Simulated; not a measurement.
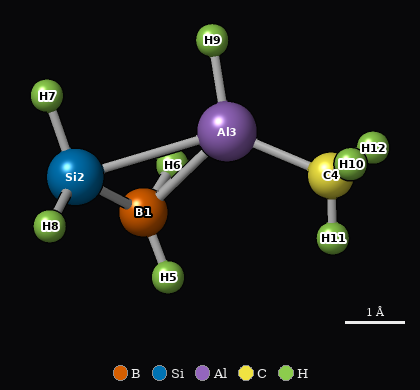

Fig. 1: The input geometry (ball-and-stick view, seen at a tilt; atoms are numbered from 1 in the order of the input). Sticks mark near contacts.

## Molecular dynamics of CH8AlBSi (part 1 of 2)

- system: CH8AlBSi
- method: RKS BLYP/6-31G*

The geometry comes from this level: PBE0-D4/def2-TZVP. Figures and captions count atoms from 1; the log counts them from 0 in places.

## The input
```yaml
crystal:
  periodic: [false, false, false]
  atoms:
    - {symbol: B, position_ang: [-1.179046, 0.998910, -0.309403]}
    - {symbol: Si, position_ang: [-1.863082, 0.344232, 1.286269]}
    - {symbol: Al, position_ang: [0.692345, 0.068753, 0.314720]}
    - {symbol: C, position_ang: [1.593619, -0.932218, -1.094597]}
    - {symbol: H, position_ang: [-1.532099, 0.604266, -1.377815]}
    - {symbol: H, position_ang: [-0.205877, 1.761811, -0.282576]}
    - {symbol: H, position_ang: [-1.403051, 0.710021, 2.649169]}
    - {symbol: H, position_ang: [-2.852161, -0.760273, 1.337998]}
    - {symbol: H, position_ang: [1.462525, 0.580312, 1.606380]}
    - {symbol: H, position_ang: [1.864187, -1.927160, -0.723113]}
    - {symbol: H, position_ang: [0.974072, -1.063669, -1.983427]}
    - {symbol: H, position_ang: [2.525469, -0.440286, -1.389706]}
basis:
  gaussian: {orbitals: "6-31G*"}
hamiltonian: {xc: {name: BLYP}}
md: {timestep: 0.5 fs, n_steps: 20, ensemble: nvt_nose_hoover, temperature: 500, initial_velocities: maxwell_boltzmann, seed: 804}
```

Run on 2 threads of Arm Neoverse V1, 23 GiB of memory available, shared host.

Run as:
```bash
dft run in.yaml --threads 2 --pin off --events-out ev --progress --plain --max-ram 4352MiB
```

## Output
```
Functional definition: BLYP
  name "BLYP"
  cite "Becke, Phys. Rev. A 38, 3098 (1988) doi:10.1103/PhysRevA.38.3098"
  cite "Lee, Yang & Parr, Phys. Rev. B 37, 785 (1988) doi:10.1103/PhysRevB.37.785"
  parameter beta = 0.0042
  parameter a = 0.04918
  parameter b = 0.132
  parameter c = 0.2533
  parameter d = 0.349
  exchange = b88_x(beta = beta)
  correlation = lyp_c(a = a, b = b, c = c, d = d)
1078 factors; their error is unknown
mean field evaluation 1: about -16302.1541 eV, gradient 6.7e1 eV
mean field evaluation 2: about -16275.0304 eV, gradient 1.0e2 eV
mean field evaluation 4: about -16314.1339 eV, gradient 1.0e1 eV
mean field evaluation 8: about -16314.6263 eV, gradient 2.3e-1 eV
mean field evaluation 16: about -16314.5549 eV, gradient 2.7e-4 eV
mean field -16314.55486279 eV, -599.5488328051 hartree, gradient 6.7e-5 eV, S^2 0.000000; 0 other end points of the search recorded, 0 dependent functions left out
the calculation of the forces begins
reference -16314.55524432 eV, -599.5488468260 hartree; 23, 23 occupied and 61, 61 virtual orbitals, 1078 factors
md step     0: t =     0.00 fs  T =   500.0 K  F+E_penalty+E_count = -16314.55486279 eV  E_kin = 0.646300 eV  conserved = -16313.90856280 eV  (28 SCF iters)
these checks for a lower state are left out or cut short: starts, cluster_reference, orbital_swaps, neighbouring_geometries, increment
1078 factors; their error is unknown
mean field -16314.55165798 eV, -599.5487150305 hartree, gradient 2.2e-5 eV, S^2 0.000000; 0 other end points of the search recorded, 0 dependent functions left out
[... from here on the field's lines of each further geometry are left out, up to the last ...]
md step     1: t =     0.50 fs  T =   497.6 K  F+E_penalty+E_count = -16314.55165798 eV  E_kin = 0.643145 eV  conserved = -16313.90851293 eV  (29 SCF iters)
md step     2: t =     1.00 fs  T =   485.8 K  F+E_penalty+E_count = -16314.53623068 eV  E_kin = 0.627907 eV  conserved = -16313.90832402 eV  (29 SCF iters)
md step     3: t =     1.50 fs  T =   466.8 K  F+E_penalty+E_count = -16314.51145082 eV  E_kin = 0.603390 eV  conserved = -16313.90806253 eV  (29 SCF iters)
md step     4: t =     2.00 fs  T =   443.7 K  F+E_penalty+E_count = -16314.48134184 eV  E_kin = 0.573537 eV  conserved = -16313.90780916 eV  (30 SCF iters)
md step     5: t =     2.50 fs  T =   419.5 K  F+E_penalty+E_count = -16314.44986258 eV  E_kin = 0.542251 eV  conserved = -16313.90762202 eV  (31 SCF iters)
md step     6: t =     3.00 fs  T =   396.5 K  F+E_penalty+E_count = -16314.41999652 eV  E_kin = 0.512496 eV  conserved = -16313.90752116 eV  (31 SCF iters)
md step     7: t =     3.50 fs  T =   376.0 K  F+E_penalty+E_count = -16314.39342085 eV  E_kin = 0.485965 eV  conserved = -16313.90749071 eV  (31 SCF iters)
md step     8: t =     4.00 fs  T =   358.4 K  F+E_penalty+E_count = -16314.37070129 eV  E_kin = 0.463254 eV  conserved = -16313.90750199 eV  (31 SCF iters)
md step     9: t =     4.50 fs  T =   343.7 K  F+E_penalty+E_count = -16314.35171039 eV  E_kin = 0.444259 eV  conserved = -16313.90753131 eV  (31 SCF iters)
md step    10: t =     5.00 fs  T =   331.5 K  F+E_penalty+E_count = -16314.33599372 eV  E_kin = 0.428538 eV  conserved = -16313.90756743 eV  (30 SCF iters)
md step    11: t =     5.50 fs  T =   321.5 K  F+E_penalty+E_count = -16314.32296588 eV  E_kin = 0.415507 eV  conserved = -16313.90760729 eV  (29 SCF iters)
md step    12: t =     6.00 fs  T =   313.0 K  F+E_penalty+E_count = -16314.31198075 eV  E_kin = 0.404523 eV  conserved = -16313.90764923 eV  (29 SCF iters)
md step    13: t =     6.50 fs  T =   305.5 K  F+E_penalty+E_count = -16314.30237443 eV  E_kin = 0.394928 eV  conserved = -16313.90768842 eV  (30 SCF iters)
md step    14: t =     7.00 fs  T =   298.7 K  F+E_penalty+E_count = -16314.29354339 eV  E_kin = 0.386123 eV  conserved = -16313.90771871 eV  (31 SCF iters)
md step    15: t =     7.50 fs  T =   292.2 K  F+E_penalty+E_count = -16314.28503861 eV  E_kin = 0.377663 eV  conserved = -16313.90773633 eV  (30 SCF iters)
md step    16: t =     8.00 fs  T =   285.7 K  F+E_penalty+E_count = -16314.27660918 eV  E_kin = 0.369293 eV  conserved = -16313.90774633 eV  (30 SCF iters)
md step    17: t =     8.50 fs  T =   279.2 K  F+E_penalty+E_count = -16314.26812525 eV  E_kin = 0.360870 eV  conserved = -16313.90776122 eV  (31 SCF iters)
md step    18: t =     9.00 fs  T =   272.5 K  F+E_penalty+E_count = -16314.25939634 eV  E_kin = 0.352191 eV  conserved = -16313.90779234 eV  (30 SCF iters)
md step    19: t =     9.50 fs  T =   265.2 K  F+E_penalty+E_count = -16314.25001011 eV  E_kin = 0.342847 eV  conserved = -16313.90783832 eV  (30 SCF iters)
the calculation of the forces begins
reference -16314.23974839 eV, -599.5372525645 hartree; 23, 23 occupied and 61, 61 virtual orbitals, 1078 factors
1078 factors; their error is unknown
mean field evaluation 192: about -16314.2394 eV, gradient 4.0e-2 eV
mean field -16314.23937032 eV, -599.5372386705 hartree, gradient 2.1e-5 eV, S^2 0.000000; 1 other end points of the search recorded, 0 dependent functions left out
the calculation of the forces begins
reference -16314.23974839 eV, -599.5372525645 hartree; 23, 23 occupied and 61, 61 virtual orbitals, 1078 factors
md step    20: t =    10.00 fs  T =   257.0 K  F+E_penalty+E_count = -16314.23937032 eV  E_kin = 0.332261 eV  conserved = -16313.90787724 eV  (30 SCF iters)
```

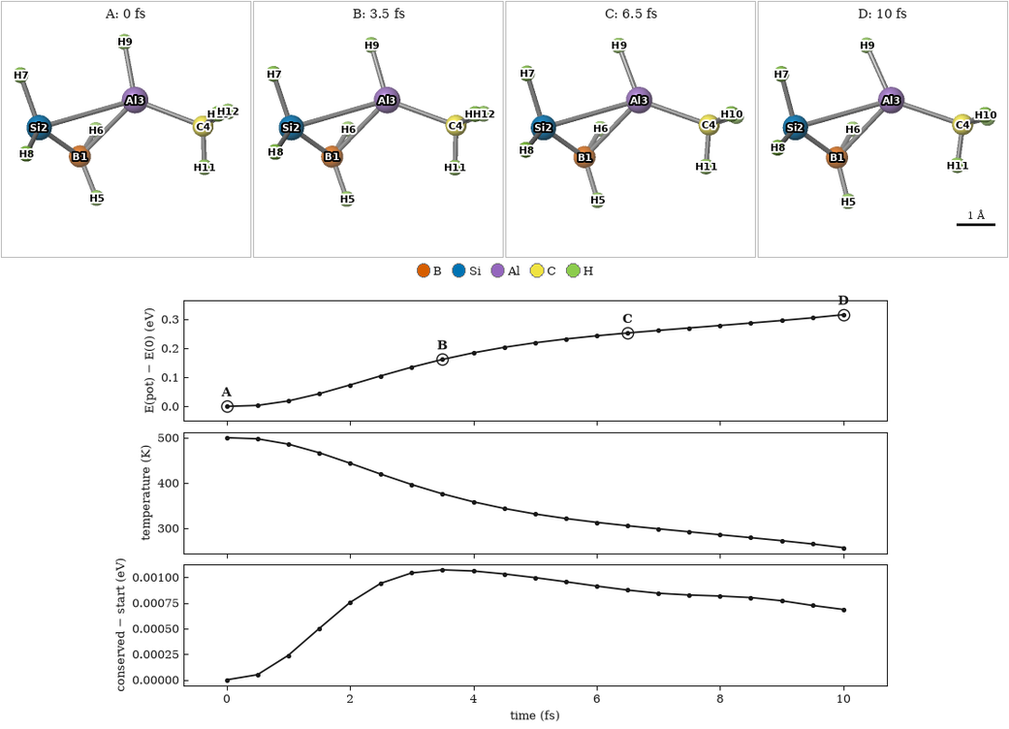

Fig. 2: Frames of the molecular dynamics (ball-and-stick, seen on its broad side) above the curves, on which the letters mark them. The trajectory kept here has 21 frames over 10 fs. The temperature starts at 500 K, ranges from 257 to 500 K and averages 293 K over the second half. The potential energy ends 0.315 eV above its first value. The conserved quantity stays within 0.0011 eV. After an unweighted best fit of the last frame on the first, the root-mean-square displacement is 0.18 Å, and H9 has moved furthest (0.39 Å).

```
Total energy: -16314.23974839 eV, -599.5372525645 hartree
Atom 0 at    -1.196547     0.981327    -0.331283 Å, force     0.164987     0.159457    -0.366953 eV/Å
Atom 1 at    -1.859881     0.381183     1.288050 Å, force    -0.211422    -0.202667     1.088789 eV/Å
Atom 2 at     0.664945     0.021849     0.333522 Å, force     0.694267     0.378443     0.293256 eV/Å
Atom 3 at     1.686945    -0.916249    -1.122424 Å, force    -0.463825    -0.515013     0.400269 eV/Å
Atom 4 at    -1.692238     0.660156    -1.375532 Å, force     0.129393     0.127857    -0.000617 eV/Å
Atom 5 at    -0.205898     1.724923    -0.254110 Å, force    -0.171269    -0.049059    -0.313837 eV/Å
Atom 6 at    -1.341757     0.490252     2.685147 Å, force     0.270980     0.418915    -0.044332 eV/Å
Atom 7 at    -2.855392    -0.662492     1.537864 Å, force    -0.623332    -0.497557    -0.435648 eV/Å
Atom 8 at     1.147726     0.827712     1.688188 Å, force     0.198979    -0.472514    -0.466198 eV/Å
Atom 9 at     2.078191    -1.939137    -0.930655 Å, force    -0.241163     0.210504     0.270203 eV/Å
Atom 10 at     0.921903    -1.020021    -1.893319 Å, force    -0.305569    -0.229155    -0.433597 eV/Å
Atom 11 at     2.500407    -0.392123    -1.607339 Å, force     0.557974     0.670789     0.008665 eV/Å
Dipole moment:     0.082770    -0.214694    -0.099158 e Å
```

## Trajectory as extended XYZ (Å, eV, eV/Å), 21 frames, from step=0 to step=20
```
12
Properties=species:S:1:pos:R:3:forces:R:3 step=0 time_fs=0.0 energy=-16314.55486 temperature=500.0
B    -1.1790    0.9989   -0.3094    0.0706   0.2020  -0.2409
Si   -1.8631    0.3442    1.2863   -0.2335   0.0507   0.1932
Al    0.6923    0.0688    0.3147    0.0266  -0.0059   0.1901
C     1.5936   -0.9322   -1.0946   -0.0109   0.0152   0.0064
H    -1.5321    0.6043   -1.3778   -0.0552  -0.0047  -0.1208
H    -0.2059    1.7618   -0.2826   -0.0299   0.0710  -0.0410
H    -1.4031    0.7100    2.6492    0.0311   0.0211   0.1892
H    -2.8522   -0.7603    1.3380   -0.1154  -0.1741   0.0242
H     1.4625    0.5803    1.6064    0.0883   0.0588   0.1067
H     1.8642   -1.9272   -0.7231    0.0891  -0.3140   0.0942
H     0.9741   -1.0637   -1.9834   -0.1592  -0.0605  -0.2873
H     2.5255   -0.4403   -1.3897    0.2984   0.1404  -0.1139
12
Properties=species:S:1:pos:R:3:forces:R:3 step=1 time_fs=0.5 energy=-16314.55166 temperature=497.6
B    -1.1800    0.9978   -0.3097    0.0653   0.1793  -0.2375
Si   -1.8621    0.3468    1.2854   -0.4403  -0.1893   0.3694
Al    0.6909    0.0665    0.3158    0.0035  -0.0436   0.0776
C     1.5978   -0.9319   -1.0945    0.0342   0.3293  -0.2967
H    -1.5404    0.6057   -1.3750   -0.0564  -0.0053  -0.1533
H    -0.2067    1.7555   -0.2770    0.0009   0.1121  -0.0645
H    -1.4010    0.6958    2.6567    0.0327   0.0347   0.1123
H    -2.8627   -0.7676    1.3553    0.0576   0.0299  -0.0300
H     1.4395    0.5910    1.6032    0.1602   0.0886   0.2058
H     1.8780   -1.9206   -0.7387    0.1231  -0.5716   0.1992
H     0.9673   -1.0591   -1.9828   -0.0664  -0.0544  -0.1518
H     2.5327   -0.4400   -1.4065    0.0856   0.0902  -0.0303
12
Properties=species:S:1:pos:R:3:forces:R:3 step=2 time_fs=1.0 energy=-16314.53623 temperature=485.8
B    -1.1810    0.9968   -0.3100    0.0584   0.1552  -0.2421
Si   -1.8612    0.3494    1.2845   -0.6307  -0.4134   0.5541
Al    0.6894    0.0642    0.3169   -0.0138  -0.0811  -0.0288
C     1.6019   -0.9314   -1.0944    0.0799   0.6024  -0.5892
H    -1.5487    0.6071   -1.3725   -0.0552  -0.0028  -0.1774
H    -0.2075    1.7494   -0.2715    0.0300   0.1513  -0.0877
H    -1.3988    0.6816    2.6645    0.0316   0.0477   0.0290
H    -2.8731   -0.7748    1.3726    0.2174   0.2188  -0.0875
H     1.4169    0.6019    1.6006    0.2265   0.1173   0.2979
H     1.8921   -1.9154   -0.7538    0.1486  -0.7844   0.2828
H     0.9603   -1.0546   -1.9826    0.0352  -0.0495  -0.0106
H     2.5401   -0.4394   -1.4234   -0.1279   0.0385   0.0594
12
Properties=species:S:1:pos:R:3:forces:R:3 step=3 time_fs=1.5 energy=-16314.51145 temperature=466.8
B    -1.1820    0.9958   -0.3104    0.0508   0.1306  -0.2554
Si   -1.8603    0.3519    1.2837   -0.7998  -0.6161   0.7420
Al    0.6879    0.0619    0.3179   -0.0235  -0.1163  -0.1246
C     1.6061   -0.9309   -1.0945    0.1282   0.8021  -0.8461
H    -1.5573    0.6085   -1.3705   -0.0510   0.0030  -0.1919
H    -0.2083    1.7438   -0.2662    0.0558   0.1869  -0.1104
H    -1.3966    0.6676    2.6723    0.0287   0.0611  -0.0573
H    -2.8830   -0.7816    1.3896    0.3585   0.3863  -0.1467
H     1.3949    0.6130    1.5986    0.2848   0.1428   0.3786
H     1.9066   -1.9120   -0.7682    0.1567  -0.9253   0.3378
H     0.9534   -1.0503   -1.9824    0.1364  -0.0474   0.1243
H     2.5472   -0.4388   -1.4402   -0.3256  -0.0076   0.1496
12
Properties=species:S:1:pos:R:3:forces:R:3 step=4 time_fs=2.0 energy=-16314.48134 temperature=443.7
B    -1.1830    0.9949   -0.3109    0.0435   0.1066  -0.2771
Si   -1.8595    0.3544    1.2829   -0.9451  -0.7946   0.9274
Al    0.6865    0.0596    0.3190   -0.0237  -0.1469  -0.2053
C     1.6103   -0.9302   -1.0947    0.1824   0.9046  -1.0494
H    -1.5659    0.6099   -1.3690   -0.0435   0.0121  -0.1965
H    -0.2089    1.7385   -0.2612    0.0767   0.2175  -0.1326
H    -1.3943    0.6536    2.6800    0.0252   0.0754  -0.1430
H    -2.8921   -0.7874    1.4063    0.4776   0.5292  -0.2059
H     1.3735    0.6245    1.5976    0.3332   0.1629   0.4433
H     1.9214   -1.9109   -0.7818    0.1398  -0.9748   0.3610
H     0.9468   -1.0461   -1.9819    0.2293  -0.0492   0.2429
H     2.5536   -0.4382   -1.4566   -0.4954  -0.0428   0.2351
12
Properties=species:S:1:pos:R:3:forces:R:3 step=5 time_fs=2.5 energy=-16314.44986 temperature=419.5
B    -1.1839    0.9939   -0.3114    0.0373   0.0843  -0.3067
Si   -1.8588    0.3568    1.2823   -1.0656  -0.9476   1.1054
Al    0.6850    0.0573    0.3200   -0.0135  -0.1705  -0.2674
C     1.6145   -0.9293   -1.0952    0.2450   0.9005  -1.1891
H    -1.5747    0.6113   -1.3679   -0.0326   0.0244  -0.1913
H    -0.2094    1.7338   -0.2566    0.0914   0.2418  -0.1542
H    -1.3919    0.6399    2.6874    0.0218   0.0913  -0.2250
H    -2.9000   -0.7919    1.4225    0.5735   0.6457  -0.2639
H     1.3529    0.6364    1.5976    0.3705   0.1752   0.4886
H     1.9366   -1.9121   -0.7945    0.0938  -0.9262   0.3540
H     0.9408   -1.0420   -1.9808    0.3073  -0.0552   0.3379
H     2.5587   -0.4377   -1.4724   -0.6289  -0.0638   0.3116
12
Properties=species:S:1:pos:R:3:forces:R:3 step=6 time_fs=3.0 energy=-16314.42000 temperature=396.5
B    -1.1849    0.9930   -0.3120    0.0333   0.0648  -0.3425
Si   -1.8581    0.3592    1.2817   -1.1615  -1.0747   1.2713
Al    0.6835    0.0550    0.3210    0.0077  -0.1852  -0.3081
C     1.6188   -0.9282   -1.0958    0.3153   0.7956  -1.2629
H    -1.5835    0.6128   -1.3672   -0.0185   0.0393  -0.1773
H    -0.2096    1.7297   -0.2522    0.0990   0.2588  -0.1753
H    -1.3895    0.6264    2.6942    0.0194   0.1091  -0.3004
H    -2.9065   -0.7949    1.4380    0.6456   0.7357  -0.3193
H     1.3332    0.6487    1.5988    0.3957   0.1780   0.5117
H     1.9520   -1.9155   -0.8064    0.0193  -0.7871   0.3225
H     0.9355   -1.0380   -1.9789    0.3657  -0.0656   0.4046
H     2.5624   -0.4374   -1.4875   -0.7210  -0.0688   0.3757
```

Timing: the run behind this (12 atoms in its input) took 41 s of wall time on 2 threads of Arm Neoverse V1. The machine was shared, so the time is rough. The program was a development build.
